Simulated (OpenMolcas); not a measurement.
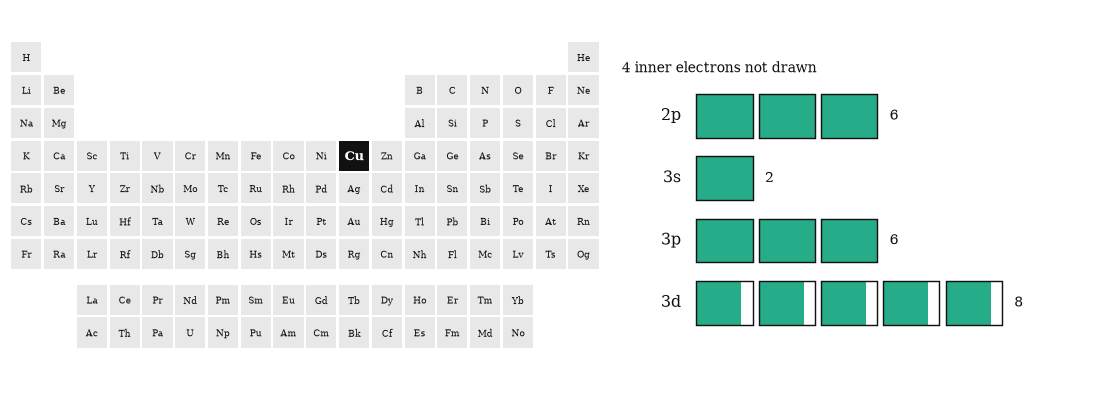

Left, the place of copper in the periodic table; right, the outer shells of the leading configuration of the lowest level: a box for each of the 2l + 1 orbitals, shaded by the share of the shell that is filled, with the electron count at the right.

**Run report: Cu³⁺, multiconfigurational calculation**

- system: Cu³⁺, among 6 point charges of −2.2 e at 2.17 Å, octahedron (Oh), whose field is part of the energies.
- method: state-averaged SS-CASPT2, IPEA shift 0.25, imaginary shift 0.1 hartree, closed shells 3s 3p correlated, active space 8 electrons in the shell 3d, basis ANO-RCC-VDZP, DKH2 scalar Hamiltonian, spin-orbit coupling by RASSI with atomic mean-field integrals (OpenMolcas)

**Input file**
```
&GATEWAY
Coord
1

Cu 0.0 0.0 0.0
Basis=ANO-RCC-VDZP
Group=XYZ
NoMove
AngMom=0.0 0.0 0.0
AMFI
XField
3 Angstrom 0
2.170000 0.000000 0.000000 -2.200000
0.000000 2.170000 0.000000 -2.200000
0.000000 0.000000 2.170000 -2.200000
&SEWARD
&RASSCF
FileOrb=start.orb
Symmetry=1
Spin=3
nActEl=8 0 0
Inactive=3 6
Ras2=5 0
CIRoot=10 10 1
SDav=10
CIMx=300
Iter=120 100
PrWF=0.3
OrbListing=Nothing
MaxOrb=0
>>> COPY $Project.JobIph JOB001
&RASSCF
FileOrb=start.orb
Symmetry=1
Spin=1
nActEl=8 0 0
Inactive=3 6
Ras2=5 0
CIRoot=15 15 1
SDav=15
CIMx=300
Iter=120 100
PrWF=0.3
OrbListing=Nothing
MaxOrb=0
>>> COPY $Project.JobIph JOB002
&RASSI
NrOfJobIphs=2 10 15
1 2 3 4 5 6 7 8 9 10
1 2 3 4 5 6 7 8 9 10 11 12 13 14 15
IphNames
JOB001
JOB002
EJob
SpinOrbit
DIPRint=1.0
SOCoupling=1000.0
Subsets=2
Property=9
'ANGMOM' 1 'ANGMOM' 2 'ANGMOM' 3 'MLTPL  1' 1 'MLTPL  1' 2 'MLTPL  1' 3
'AMFI' 1 'AMFI' 2 'AMFI' 3
SOProperty=3
'ANGMOM' 1 'ANGMOM' 2 'ANGMOM' 3
>>> COPY JOB001 $Project.JobIph
&CASPT2
Multistate=10 1 2 3 4 5 6 7 8 9 10
NoMult
Frozen=2 3
IPEA=0.25
Imaginary=0.1
MaxIter=60
WThr=0.0 0.3 0.05
PrWF=0.5
NoMix
>>> COPY JOB002 $Project.JobIph
&CASPT2
Multistate=15 1 2 3 4 5 6 7 8 9 10 11 12 13 14 15
NoMult
Frozen=2 3
IPEA=0.25
Imaginary=0.1
MaxIter=60
WThr=0.0 0.3 0.05
PrWF=0.5
NoMix
```

The file start.orb holds starting orbitals from an earlier step. A driver script formed the levels outside the program, from RASSI's spin-orbit matrix and the CASPT2 energies (for multi-state variants, the effective Hamiltonian), averaged over the components of each term or state. The log and the time are those of the CASPT2 step.

Hardware: 1 thread of Intel Xeon @ 2.90GHz (Ice Lake), 192 GiB of memory available, shared host.

Launched with:
```bash
OMP_NUM_THREADS=1 MOLCAS_MEM=1689 MOLCAS_PROJECT=a pymolcas a.inp > a.log  # once for each step of the input, in one work folder
```

**Log (extracts)**
```
--- CASPT2 ---
Orbital specifications:
      -----------------------

      Symmetry species                           1   2
                                                ag  au
      Frozen orbitals                            2   3
      Inactive orbitals                          1   3
      Active orbitals                            5   0
      Secondary orbitals                         7  13
      Deleted orbitals                           0   0
      Number of basis functions                 15  19
Type of calculation                        SS-CASPT2
      Fock operator                              state-specific
      IPEA shift                                 0.25
      Real shift                                 0.00
      Imaginary shift                            0.10
      The input orbitals will be transformed to quasi-canonical
Reference energy:       -1660.5811765445
      E2 (Non-variational):      -0.4162467913
      Shift correction:          -0.0000771242
      E2 (Variational):          -0.4163239155
      Total energy:           -1660.9975004600
      Residual norm:              0.0000008620
      Reference weight:           0.95039
      Contributions to the CASPT2 correlation energy
      Active & Virtual Only:         -0.2017129228
      One Inactive Excited:          -0.1654255828
      Two Inactive Excited:          -0.0491082858
Reference energy:       -1660.5715489365
      E2 (Non-variational):      -0.4157584922
      Shift correction:          -0.0000772276
      E2 (Variational):          -0.4158357198
      Total energy:           -1660.9873846563
      Residual norm:              0.0000000638
      Reference weight:           0.95040
      Contributions to the CASPT2 correlation energy
      Active & Virtual Only:         -0.2012641047
      One Inactive Excited:          -0.1653498185
      Two Inactive Excited:          -0.0491445689
::    CASPT2 Root  1     Total energy:  -1660.99750046
::    CASPT2 Root  2     Total energy:  -1660.98738466
::    CASPT2 Root  3     Total energy:  -1660.98620366
::    CASPT2 Root  4     Total energy:  -1660.98749385
::    CASPT2 Root  5     Total energy:  -1660.97763391
::    CASPT2 Root  6     Total energy:  -1660.97839739
::    CASPT2 Root  7     Total energy:  -1660.97825429
::    CASPT2 Root  8     Total energy:  -1660.89850020
::    CASPT2 Root  9     Total energy:  -1660.89851179
::    CASPT2 Root 10     Total energy:  -1660.89845790
--- CASPT2 ---
Orbital specifications:
      -----------------------

      Symmetry species                           1   2
                                                ag  au
      Frozen orbitals                            2   3
      Inactive orbitals                          1   3
      Active orbitals                            5   0
      Secondary orbitals                         7  13
      Deleted orbitals                           0   0
      Number of basis functions                 15  19
Type of calculation                        SS-CASPT2
      Fock operator                              state-specific
      IPEA shift                                 0.25
      Real shift                                 0.00
      Imaginary shift                            0.10
      The input orbitals will be transformed to quasi-canonical
Reference energy:       -1660.4911522751
      E2 (Non-variational):      -0.4321521514
      Shift correction:          -0.0000832892
      E2 (Variational):          -0.4322354405
      Total energy:           -1660.9233877157
      Residual norm:              0.0000000402
      Reference weight:           0.94752
      Contributions to the CASPT2 correlation energy
      Active & Virtual Only:         -0.2076241150
      One Inactive Excited:          -0.1674941523
      Two Inactive Excited:          -0.0570338841
Reference energy:       -1660.4911522751
      E2 (Non-variational):      -0.4321619974
      Shift correction:          -0.0000832956
      E2 (Variational):          -0.4322452931
      Total energy:           -1660.9233975682
      Residual norm:              0.0000000403
      Reference weight:           0.94751
      Contributions to the CASPT2 correlation energy
      Active & Virtual Only:         -0.2076316398
      One Inactive Excited:          -0.1674964836
      Two Inactive Excited:          -0.0570338740
::    CASPT2 Root  1     Total energy:  -1660.92338772
::    CASPT2 Root  2     Total energy:  -1660.92339757
::    CASPT2 Root  3     Total energy:  -1660.91737044
::    CASPT2 Root  4     Total energy:  -1660.91727718
::    CASPT2 Root  5     Total energy:  -1660.91721107
::    CASPT2 Root  6     Total energy:  -1660.87175575
::    CASPT2 Root  7     Total energy:  -1660.86561938
::    CASPT2 Root  8     Total energy:  -1660.86564762
::    CASPT2 Root  9     Total energy:  -1660.86517422
::    CASPT2 Root 10     Total energy:  -1660.86487495
::    CASPT2 Root 11     Total energy:  -1660.86486799
::    CASPT2 Root 12     Total energy:  -1660.86212670
::    CASPT2 Root 13     Total energy:  -1660.86239877
::    CASPT2 Root 14     Total energy:  -1660.86195517
::    CASPT2 Root 15     Total energy:  -1660.70970730
```

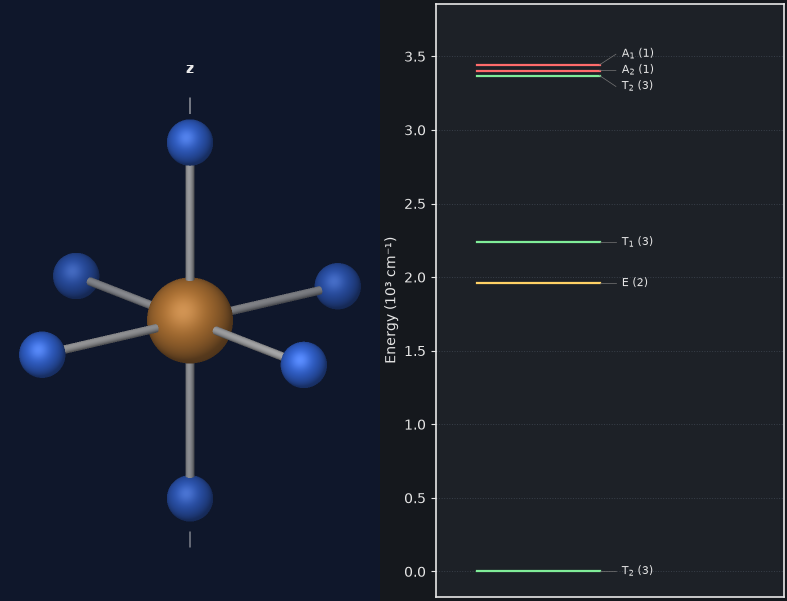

Cu³⁺ (3d⁸) among 6 point charges of −2.2 e at 2.17 Å, arranged as: octahedron (Oh), with its levels. Labels give the representation in O, Td, D4 or D3 as the site allows (double group for half-integer spin) where it could be assigned and, in brackets, the degeneracy; spin-free states, where drawn, share the zero of the spin-orbit levels. The ground level is T₂, 3-fold degenerate, 100 % from states of spin multiplicity 3. The next level lies at 1,960 cm⁻¹ (E).

**Summary**

| quantity | value |
| --- | --- |
| outcome | converged; degenerate states are split by up to 283 cm⁻¹ |
| energy of the lowest spin-free term | −1660.99750 hartree |
| energy of the lowest spin-orbit level | −1661.00039 hartree |
| CASPT2 correlation energy | −0.4163 hartree |
| largest spread among components of a term | 283.2 cm⁻¹ |
| lowest reference weight | 0.943 |
| wall time | 1.8 s |

**Remarks**

The components of ³T2, which symmetry makes degenerate, are split by 283 cm⁻¹ in CASPT2, and those of 3 more by over 50 cm⁻¹. This is an artefact; the levels of such states rest on averages and are uncertain by about as much. Caveats: point charges lack covalency, field too small at true ligand charges.
